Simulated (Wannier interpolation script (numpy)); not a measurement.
# Anomalous Hall conductivity of FeNi

Tetrataenite (FeNi) (space group P4/mmm, No. 123), a = 2.533 Å and c = 3.582 Å. The ferromagnetic state has a spin moment of 3.36 μB a primitive cell. The run is a PBEsol calculation with spin–orbit coupling in the unnamed code; Wannier functions (5 × 5 × 4 k-points) carry it to the 95 × 95 × 76 points of the sum, with Fermi occupations at 300 K. Moments lie along the c axis. The conductivity is counted along the magnetisation, which points against the majority spins.

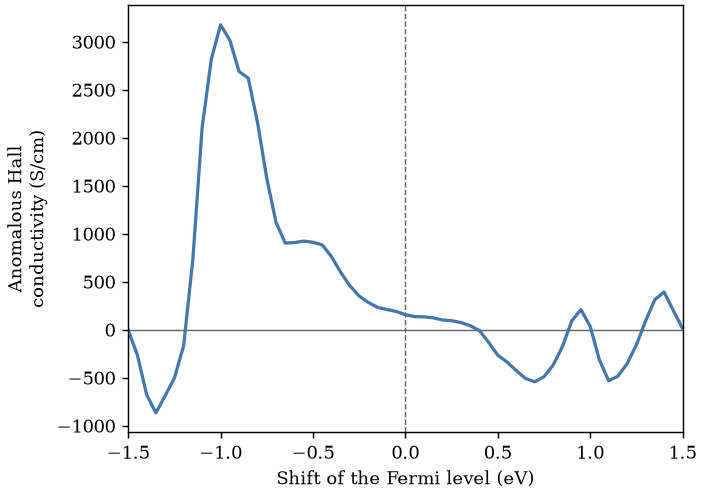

**What anomalous Hall conductivity does the plot give for the neutral crystal?** 157 S/cm.

**Where does the curve lie farthest from zero?** At −1.00 eV, where it reaches 3180 S/cm.

**Would a small change of filling matter?** Yes: within ±0.1 eV the value runs from 134 to 211 S/cm.

The curve passes so near zero there that another potential could turn the sign. Small kinks in the curve can come from the finite mesh. Shifting the Fermi level leaves the bands as they are, which real doping does only roughly. Impurity scattering (skew scattering, side jump) isn't included.

Measured cost: 3.7 min on 4 threads of Arm Neoverse N1, shared host (Wannier interpolation script, sums over meshes up to 95×95×76, PBEsol, spin-orbit, FeNi, 2 atoms, k-mesh 5×5×4, cutoff 1070 eV). The earlier runs whose files it reads are not counted.
